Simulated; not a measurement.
# The crystal structure of Al₄C₃

Al₄C₃ (space group R3̄m, No. 166), with a = 3.338 Å and c = 24.980 Å. Cell and atoms were relaxed with PBEsol.

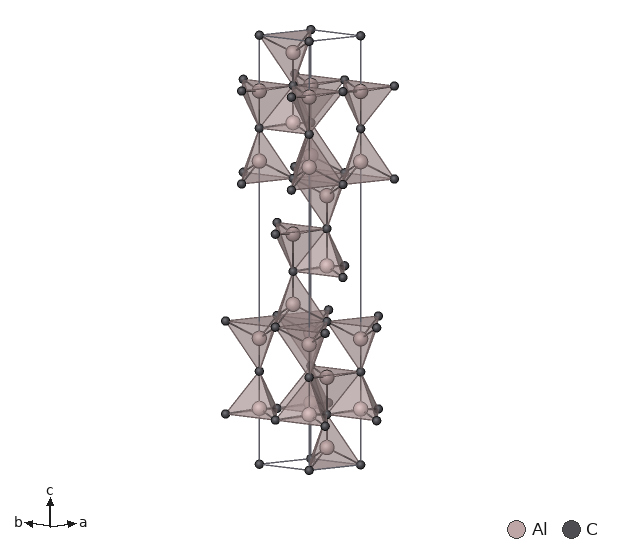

The Al atoms sit inside the shaded polyhedra. Thin lines mark the conventional cell. Atoms beyond the cell are drawn where they complete the neighbours of those inside.

Around each Al lie four C, at the corners of a distorted tetrahedron, 1.92–2.17 Å away. The AlC₄ tetrahedra share edges and corners with one another. The bonds link all atoms into one three-dimensional net.

The conventional cell holds 3 formula units in 241.1 Å³, which makes a density of 2.98 g/cm³. Whether Al₄C₃ takes this structure at room conditions isn't tested here.

Run time: 34 s on 1 thread of Arm Neoverse V2, shared host (cell relaxation, PBEsol, Al4C3, 7 atoms, k-mesh 9×9×9, cutoff 420 eV).
